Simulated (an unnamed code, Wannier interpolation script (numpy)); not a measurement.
# Gd: Hall response at cheaper and tighter settings, part 2 of 2

Aim: repeat the whole chain for Gd with tighter settings, and see what each step buys.

unnamed code; PBE with U = 6 eV on Gd, plane waves, spinors with spin–orbit coupling; Wannier interpolation.

So far. Step 5 (The state with spin–orbit coupling, the unnamed code): Against the run before, the free energy moves by 4.1 meV an atom.

### 7. Sums over the zone

Level of this step: Wannier interpolation of PBE+U plane-wave DFT on spinors with spin-orbit coupling, PAW potentials; rigid bands, intrinsic parts; majority spin along the axis (Wannier interpolation script (numpy)).

The script again builds its own model from the overlaps and sums it.

Contents of berry.in:

```
seed = w
model = projections
fermi_energy = 12.31949
temperature = 300
threads = 4
electrons = 20
moments = -0.000 -0.000 6.917  -0.000 -0.000 6.917
meshes = 24 24 18  48 48 36  72 72 54
reduce_mesh = true
outer_window = 3.68 36.35
frozen_window = 3.68 15.32
subspace_iterations = 15
spread_steps = 150
start = atomic
l_leaves_out = 3 4  # p shells of the metals
broadening = 0.2
plane = -0.5 -0.5 -0.0  1 0 0  0 1 0
plane_points = 61
node_window = 0.2
node_mesh = 10
tight_binding_limit = true
bands_file = bands.tsv
path = 0 0 0  0.5 0 0  0.33333333 0.33333333 0  0 0 0  0 0 0.5  0.5 0 0.5
check_window = 1.5
```

Run with:

```console
> python berry.py berry.in
```

Numbers of over 12 decimals in the logs are rounded to 6 here.

The log of the run:

```text
Wannier interpolation of Berry-phase quantities

 bands 106, functions 64, k-points 48 (4 4 3), neighbours 8
 states in the outer window: 87 to 89; frozen: 31 to 37
 subspace: Omega_I = 59.4606 A^2 after 15 iterations; least singular value of the projections 4.60e-02; spread descent 150 steps; share on the trial orbitals 0.9939
 total spread 77.7867 A^2
   n      centre (A)                     spread (A^2)
   1   -0.0918    1.4085    1.8664     1.7516
   2    0.1431    2.9198    1.3457     1.8195
   3    1.9083    1.7398    4.7644     1.7569
   4    1.6691    0.2038    4.2946     1.8526
   5   -0.3930    2.3218    0.7741     1.8001
   6    0.5303    2.4196    2.1075     1.8656
[...]
sums are averaged over 24 operations of the point group (12 with time reversal)
 Fermi level of the model for 20 electrons at 300 K: 12.3235 eV (+4 meV from the typed one)

 bands on the path within 1.5 eV of the Fermi level: miss against the run's own, r.m.s. 26.9 meV, largest 123 meV (1125 levels)
 model ready after 115 s

 anomalous Hall conductivity at the Fermi level (S/cm)
   mesh            T = 0: yz          zx          xy    |  T: yz          zx          xy       seconds   points summed
   24   24   18          0.0         0.0       735.4  |         0.0         0.0       723.1      68.7     10368
   48   48   36          0.0         0.0       584.0  |         0.0         0.0        77.6      40.6      6384
   72   72   54          0.0         0.0       531.2  |         0.0         0.0       382.8     112.4     17760
 mesh 24 24 18: spin Hall z:xy x:yz y:zx       3.2     161.0     202.6; orbital    2760.3    3259.4    3364.3; Nernst   0.000   0.000  -2.387
 mesh 48 48 36: spin Hall z:xy x:yz y:zx    -164.4     159.5     208.6; orbital    2896.0    3268.3    3120.0; Nernst   0.000   0.000   1.730
 mesh 72 72 54: spin Hall z:xy x:yz y:zx    -109.6     158.8     210.8; orbital    2866.1    3266.4    3183.3; Nernst   0.000   0.000  -0.547
 without the off-diagonal position elements, mesh 48 48 36, at T:         0.0         0.0        75.5
 largest part removed by the averaging on the shifted mesh 24 24 18 (noise of model and mesh): ahc 36, shc 21, ohc 84

 at the Fermi level, T = 300 K: states below 20.000, density of states 1.752 /eV a cell
 anomalous Nernst conductivity yz zx xy (A/(m K)):     0.000     0.000    -0.547
 plasma energies xx yy zz (eV):    3.024    3.024    3.196
 spin moment of the model (muB):    0.000    0.000   15.487
 orbital moment about the atoms (muB):   0.0000   0.0000  -0.0360
 spin Hall conductivity ((hbar/e) S/cm); rows current, columns field
   x         0.0        0.0        0.0
             0.0        0.0      158.8
             0.0     -210.8        0.0
   y         0.0        0.0     -158.8
             0.0        0.0        0.0
           210.8        0.0        0.0
   z         0.0     -109.6        0.0
           109.6        0.0        0.0
             0.0        0.0        0.0
 orbital (atom-centred) Hall conductivity ((hbar/e) S/cm); rows current, columns field
   x         0.0        0.0        0.0
             0.0        0.0     3266.4
             0.0    -3183.3        0.0
   y         0.0        0.0    -3266.4
             0.0        0.0        0.0
          3183.3        0.0        0.0
   z         0.0     2866.1        0.0
         -2866.1        0.0        0.0
             0.0        0.0        0.0
[...]
curvature map on 61 x 61 points: largest |Omega| x y z (A^2)      205.0     1045.8      352.8

 touching points of neighbouring bands within 0.2 eV: 11 found (12 s; the search isn't exhaustive)
    k (fractional)              lower band  E-EF (eV)  Chern number
  -0.3530  -0.3566   0.2513       20      -0.007       +1
   0.2181   0.4221   0.4223       20      -0.134 line or unresolved
  -0.3468  -0.4279   0.4985       21       0.092 line or unresolved
   0.3203   0.2361  -0.4995       21       0.069 line or unresolved
   0.2501   0.2929   0.4985       21       0.081 line or unresolved
   0.1315  -0.3913   0.0018       20      -0.112       -1
   0.3549   0.2194   0.4277       20      -0.131 line or unresolved
  -0.3637   0.1954   0.0179       20       0.061       +1
   0.3514   0.3276  -0.4688       20      -0.098 line or unresolved
  -0.1759  -0.1814  -0.0049       20       0.095       +1
   0.3598   0.2763   0.2039       20      -0.023       +1

 done after 406 s
```

Wall time 6.8 min (4 threads of Arm Neoverse N1, shared host); peak memory 0.72 GiB; 20 min of CPU time.

The model follows the run's bands within 1.5 eV of the Fermi energy to 27 meV r.m.s. and 123 meV at worst, inside the 50 and 400 meV that were set as limits.

On the meshes from coarse to fine the Hall conductivity along the spin axis at 300 K reads 723, 78 and 383 S/cm. The last step changes it by about 80 %, so the sum is not converged.

On the meshes from coarse to fine the spin Hall component z:xy at 300 K reads 3, -164 and -110 (hbar/e) S/cm. The last step changes it by about 50 %, so the sum is not converged.

### 8. SCF on spinors, the unnamed code

The chain is run anew with the self-consistent mesh, the Wannier mesh and the top of the frozen window raised together, so their effects aren't told apart.

Starting order: parallel moments, majority spin along (0.00, 0.00, 1.00).

Contents of input.yaml:

```yaml
crystal:
  lattice:
    - [3.636, 0.0, 0.0]
    - [-1.818, 3.1488683682, 0.0]
    - [0.0, 0.0, 5.7826]
  atoms:
    - { symbol: Gd, position: [0.3333333333, 0.6666666667, 0.25], spin: 7.0, spin_axis: [0.0, 0.0, 1.0] }
    - { symbol: Gd, position: [0.6666666667, 0.3333333333, 0.75], spin: 7.0, spin_axis: [0.0, 0.0, 1.0] }
kpoints:
  mp_grid: { grid: [8, 8, 5] }
  band_path:
    path:
      - [0.0, 0.0, 0.0]
      - [0.5, 0.0, 0.0]
      - [0.3333333333, 0.3333333333, 0.0]
      - [0.0, 0.0, 0.0]
      - [0.0, 0.0, 0.5]
      - [0.5, 0.0, 0.5]
    npoints: 15
scf:
  occupations: { method: fermi_dirac, width: 0.05 }
  n_extra_bands: 46
  max_iter: 120
hamiltonian:
  xc: pbe
  hubbard: { sites: [{ species: Gd, l: f, u_eff: 6.0 }] }
magnetization:
  noncollinear: true
  spin_orbit: true
output:
  write_bands: true
  eigenvalues: true
checkpoint:
  write: ck
```

Run with:

```console
> dft run input.yaml --threads 4 --pin off --max-ram 8192MiB --backend cpu --events-out ev --progress --plain --runs-dir out
```

The log of the run:

```text
[...]
Crystal: 2 atoms, lattice volume = 66.207 Å³
Basis set: ecut = 420 eV, 1291 PW (Γ)
Bands: 82, of which v1, the nominal top of the filled ones, is band 36 counted from 1 (35 counted from 0)
Symmetry: 12 space group operations + 12 with time reversal
[...]
k-points: 30 of 320 (time reversal used)
Projection manifold: j_resolved (fully-relativistic pseudo-atomic orbitals)
[...]
k-point 1: bands = [... 32 lower, 9.6073, 10.7038, 12.8450, 13.2675, 13.3915, 13.4526, 13.7676, 13.7830, ... 42 higher]
  k-point 2: bands = [... 32 lower, 9.1736, 10.1116, 12.5365, 12.8603, 13.2363, 13.3994, 13.4405, 13.5262, ... 42 higher]
  k-point 29: bands = [... 32 lower, 11.6784, 11.6947, 11.8901, 11.9597, 12.2954, 12.4927, 12.6607, 12.7694, ... 42 higher]
Occupation matrices written to <dir>
[key lines of the parts left out:]
SCF converged after 22 iterations
Magnetization: |M| = 15.4684 μB,  M = (+0.0000, +0.0000, +15.4684) μB
Free energy (F): -18684.541751 eV
Fermi energy:    12.305938 eV
```

It took 86 s on 4 threads; peak memory 1.1 GiB; 5.6 min of CPU time.

This step gave:

```
Fermi energy  : 12.31 eV
magnetization : 15.47 μB
```

The run ends ferromagnetic, in the typed pattern.

Against the run before, the free energy moves by 5.5 meV an atom.

### 9. Overlaps and projections

The Wannier step is made anew for this run.

Trial orbitals: Gd 6s, Gd 6p, Gd 5d and Gd 4f (64 spinor functions). The windows are counted from the Fermi energy of the run before: outer to 24.1 eV above it, frozen to 4.0 eV.

Contents of input.yaml:

```yaml
crystal:
  lattice:
    - [3.636, 0.0, 0.0]
    - [-1.818, 3.1488683682, 0.0]
    - [0.0, 0.0, 5.7826]
  atoms:
    - { symbol: Gd, position: [0.3333333333, 0.6666666667, 0.25], spin: 7.0, spin_axis: [0.0, 0.0, 1.0] }
    - { symbol: Gd, position: [0.6666666667, 0.3333333333, 0.75], spin: 7.0, spin_axis: [0.0, 0.0, 1.0] }
  symmetry: { detect: false, analysis: as_solved }
kpoints:
  mp_grid: { grid: [8, 8, 5] }
scf:
  occupations: { method: fermi_dirac, width: 0.05 }
  n_extra_bands: 46
  max_iter: 120
hamiltonian:
  xc: pbe
  hubbard: { sites: [{ species: Gd, l: f, u_eff: 6.0 }] }
magnetization:
  noncollinear: true
  spin_orbit: true
checkpoint:
  read: ck
output:
  wannier:
    kmesh: [5, 5, 3]
    projections:
      - { species: Gd, l: s, shell: 6 }
      - { species: Gd, l: p, shell: 6 }
      - { species: Gd, l: d, shell: 5 }
      - { species: Gd, l: f, shell: 4 }
    seedname: w
    disentanglement:
      window: [3.68, 36.44]
      frozen_window: [3.68, 16.31]
      conv_tol: 1.0e-07
      mix: 0.5
    minimise: true
    conv_tol: 1.0e-05
    max_iter: 1500
    write_tb: true
    ahc: { kmesh: [15, 15, 9], sigma_tolerance_s_per_cm: 25.0 }
```

The log of the run:

```text
[...]
Crystal: 2 atoms, lattice volume = 66.207 Å³
Basis set: ecut = 420 eV, 1291 PW (Γ)
Bands: 82, of which v1, the nominal top of the filled ones, is band 36 counted from 1 (35 counted from 0)
Symmetry: 1 space group operations
k-points: 320
Projection manifold: j_resolved (fully-relativistic pseudo-atomic orbitals)
[...]
k-point 1: bands = [... 32 lower, 9.6073, 10.7038, 12.8451, 13.2675, 13.3915, 13.4526, 13.7675, 13.7830, ... 42 higher]
  k-point 2: bands = [... 32 lower, 9.1736, 10.1116, 12.5365, 12.8603, 13.2363, 13.3994, 13.4405, 13.5262, ... 42 higher]
  k-point 319: bands = [... 32 lower, 10.5435, 11.6348, 11.7933, 12.3185, 12.7243, 13.2211, 13.2668, 13.5383, ... 42 higher]
Occupation matrices written to <dir>
[...]
[key lines of the parts left out:]
SCF converged after 4 iterations
Magnetization: |M| = 15.4684 μB,  M = (+0.0000, +0.0000, +15.4684) μB
Free energy (F): -18684.541751 eV
Fermi energy:    12.305933 eV
```

Wall time 9.6 min (4 threads); peak memory 3.9 GiB; 37 min of CPU time.

Read from the output:

* gauge-invariant spread: 61.67 Å²
* total spread: 80.42 Å²
* line searches of the spread: 106
* subspace iterations: 813
* mean miss of frozen states between mesh points: 9.42e-4 eV

The run warns that some states missed the solver's threshold; the test on the path below shows whether that reached the model.

### 10. Berry-phase sums

The script again builds its own model from the overlaps and sums it.

berry.in: that of step 7 with these lines changed.

```diff
@@ -2,3 +2,3 @@
 model = projections
-fermi_energy = 12.31949
+fermi_energy = 12.30594
 temperature = 300
@@ -6,7 +6,7 @@
 electrons = 20
-moments = -0.000 -0.000 6.917  -0.000 -0.000 6.917
-meshes = 24 24 18  48 48 36  72 72 54
+moments = -0.000 0.000 6.902  0.000 0.000 6.902
+meshes = 25 25 15  50 50 30  75 75 45
 reduce_mesh = true
-outer_window = 3.68 36.35
-frozen_window = 3.68 15.32
+outer_window = 3.68 35.91
+frozen_window = 3.68 16.31
 subspace_iterations = 15
```

Run with:

```console
> python berry.py berry.in
```

The log of the run:

```text
Wannier interpolation of Berry-phase quantities

 bands 105, functions 64, k-points 75 (5 5 3), neighbours 8
 states in the outer window: 84 to 88; frozen: 42 to 48
 subspace: Omega_I = 62.5441 A^2 after 15 iterations; least singular value of the projections 4.60e-02; spread descent 150 steps; share on the trial orbitals 0.9947
 total spread 81.2204 A^2
   n      centre (A)                     spread (A^2)
   1    0.0784    1.3982    1.0256     1.8256
   2    0.1368    2.8958    1.5481     1.8968
   3    1.7404    1.7549    3.9138     1.8356
   4    1.6740    0.2473    4.4347     1.9011
   5    0.4447    2.3684    2.0773     1.8558
   6   -0.6395    2.4769    0.8101     2.0249
[...]
sums are averaged over 24 operations of the point group (12 with time reversal)
 Fermi level of the model for 20 electrons at 300 K: 12.3187 eV (+13 meV from the typed one)

 bands on the path within 1.5 eV of the Fermi level: miss against the run's own, r.m.s. 22.8 meV, largest 175 meV (1121 levels)
 model ready after 162 s

 anomalous Hall conductivity at the Fermi level (S/cm)
   mesh            T = 0: yz          zx          xy    |  T: yz          zx          xy       seconds   points summed
   25   25   15          0.0         0.0      1305.4  |         0.0         0.0      1120.5      52.6      9375
   50   50   30          0.0         0.0      1267.5  |         0.0         0.0      1134.2      35.0      6300
   75   75   45          0.0         0.0      1107.4  |         0.0         0.0      1236.4      89.8     16200
 mesh 25 25 15: spin Hall z:xy x:yz y:zx     202.7     166.3     202.0; orbital    2713.5    3269.6    3513.7; Nernst   0.000   0.000  -4.448
 mesh 50 50 30: spin Hall z:xy x:yz y:zx     218.4     160.9     201.0; orbital    2721.3    3270.6    3518.2; Nernst   0.000   0.000  -4.654
 mesh 75 75 45: spin Hall z:xy x:yz y:zx     214.1     161.7     205.0; orbital    2727.3    3271.4    3517.1; Nernst   0.000   0.000  -4.793
 without the off-diagonal position elements, mesh 50 50 30, at T:         0.0         0.0      1134.4
 largest part removed by the averaging on the shifted mesh 25 25 15 (noise of model and mesh): ahc 4, shc 85, ohc 48

 at the Fermi level, T = 300 K: states below 20.000, density of states 1.703 /eV a cell
 anomalous Nernst conductivity yz zx xy (A/(m K)):     0.000     0.000    -4.793
 plasma energies xx yy zz (eV):    3.010    3.010    3.204
 spin moment of the model (muB):    0.000    0.000   15.489
 orbital moment about the atoms (muB):   0.0000   0.0000  -0.0350
 spin Hall conductivity ((hbar/e) S/cm); rows current, columns field
   x         0.0        0.0        0.0
             0.0        0.0      161.7
             0.0     -205.0        0.0
   y         0.0        0.0     -161.7
             0.0        0.0        0.0
           205.0        0.0        0.0
   z         0.0      214.1        0.0
          -214.1        0.0        0.0
             0.0        0.0        0.0
 orbital (atom-centred) Hall conductivity ((hbar/e) S/cm); rows current, columns field
   x         0.0        0.0        0.0
             0.0        0.0     3271.4
             0.0    -3517.1        0.0
   y         0.0        0.0    -3271.4
             0.0        0.0        0.0
          3517.1        0.0        0.0
   z         0.0     2727.3        0.0
         -2727.3        0.0        0.0
             0.0        0.0        0.0
[...]
curvature map on 61 x 61 points: largest |Omega| x y z (A^2)     3003.9     4313.6      115.8

 touching points of neighbouring bands within 0.2 eV: 7 found (8 s; the search isn't exhaustive)
    k (fractional)              lower band  E-EF (eV)  Chern number
   0.3307   0.3280   0.2906       22       0.149       +1
   0.3919   0.2113   0.4248       20      -0.123       -1
  -0.0370  -0.1300  -0.4992       19      -0.059 line or unresolved
   0.2107   0.3840   0.4244       20      -0.121 line or unresolved
   0.0107   0.1649   0.4999       19      -0.125 line or unresolved
   0.3350   0.3353   0.4901       21      -0.063       +1
   0.3381   0.3263  -0.4655       20      -0.070       +1

 done after 404 s
```

It took 6.7 min on 4 threads; peak memory 0.89 GiB.

The model follows the run's bands within 1.5 eV of the Fermi energy to 23 meV r.m.s. and 175 meV at worst, inside the 50 and 400 meV that were set as limits.

On the meshes from coarse to fine the Hall conductivity along the spin axis at 300 K reads 1121, 1134 and 1236 S/cm. The last step changes it by about 8 %.

On the meshes from coarse to fine the spin Hall component z:xy at 300 K reads 203, 218 and 214 (hbar/e) S/cm. The last step changes it by about 2 %, so at the Fermi energy the sum has settled for this model.

### 11. The runs together

| run | Hall conductivity along the spin axis (S/cm) | spin Hall conductivity ((hbar/e) S/cm) | miss along the path near the Fermi energy, r.m.s. (eV) | core-minutes |
| --- | --- | --- | --- | --- |
| 420 eV, SCF 5×5×3, Wannier 4×4×3 | 394 | -120 | 0.0260 | 48 |
| 420 eV, SCF 7×7×4, Wannier 4×4×3 | 383 | -110 | 0.0269 | 61 |
| 420 eV, SCF 8×8×5, Wannier 5×5×3 | 1236 | 214 | 0.0228 | 71 |

The runs together. Anomalous Hall conductivity against shift of the Fermi energy, zero at the neutral filling:

```
shift of the Fermi energy (eV)  420 eV, SCF 5×5×3, Wannier 4×4×3 (S/cm)  420 eV, SCF 7×7×4, Wannier 4×4×3 (S/cm)  420 eV, SCF 8×8×5, Wannier 5×5×3 (S/cm)
                          -1.4                                     -344                                     -549                                     -361
                          -1.2                                     -270                                     -300                                     -403
                          -1.0                                      110                                     -1.4                                    -94.6
                          -0.8                                     28.3                                     13.7                                     58.6
                          -0.6                                      290                                      355                                      479
                          -0.4                                      241                                      273                                      314
                          -0.2                                      353                                      385                                      530
                           0.0                                      394                                      383                                     1236
                           0.2                                     1165                                     1153                                     1357
                           0.4                                      562                                      509                                      685
                           0.6                                      603                                      619                                      485
                           0.8                                      412                                      555                                      284
                           1.0                                      947                                     1052                                     1072
                           1.2                                      456                                      497                                      816
                           1.4                                      356                                      341                                      163
```

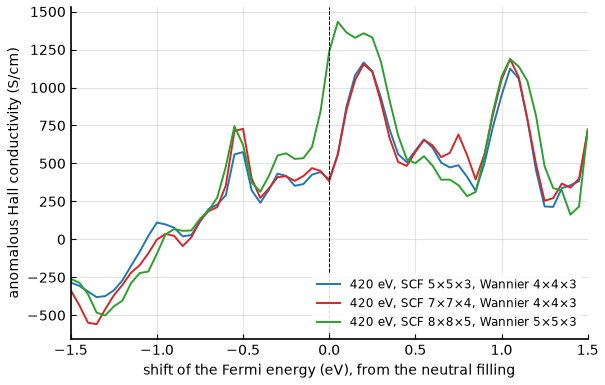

Anomalous Hall conductivity against shift of the Fermi energy.

### 12. Summary of results

```
Hall conductivity along the spin axis, 420 eV, SCF 5×5×3, Wannier 4×4×3 : 394 S/cm, in doubt
Hall conductivity along the spin axis, 420 eV, SCF 7×7×4, Wannier 4×4×3 : 383 S/cm, in doubt
Hall conductivity along the spin axis, 420 eV, SCF 8×8×5, Wannier 5×5×3 : 1236 S/cm
```

**Reading.** From the first to the last of the runs compared the Hall conductivity along the spin axis goes from 394 to 1236 S/cm, at 1.5 times the cost; the last two still differ by 853, so even the tightest is not shown to be converged. In doubt for 420 eV, SCF 5×5×3, Wannier 4×4×3: the Hall value (not converged in the mesh) and the spin Hall value (not converged in the mesh). In doubt for 420 eV, SCF 7×7×4, Wannier 4×4×3: the Hall value (not converged in the mesh) and the spin Hall value (not converged in the mesh). The key l_leaves_out is set in some of the runs alone, so the orbital Hall values in their logs rest on different operators. The spin Hall value goes -120? → -110? → 214 (? marks a value in doubt). The net moment goes 15.54 → 15.57 → 15.47 μB, and the miss along the path 26 → 27 → 23 meV. Only the intrinsic part is computed; wherever there are carriers, scattering adds side-jump and skew parts of either sign. The typed magnetic state was kept; it was not shown to be the lowest, and a real sample may order otherwise.

[Logs and program files are shortened in this print: banners, set-up blocks, solver, clock and traceback lines can be left out without a mark of their own.]

[Logs are printed without paths, hosts, clocks, repeated set-up lines and the standing remarks that a program may print on its own settings, such as how far it seeks lower states.]

[Hosts, paths, dates, database ids (printed as entryN), source tags and the programs' standing remarks are cut or masked in the printed files.]

[Where a cell is said to come from a database of computed structures, the database is the Materials Project.]

[Lattice constants of own cells that a recipe calls measured were typed without a cited source.]
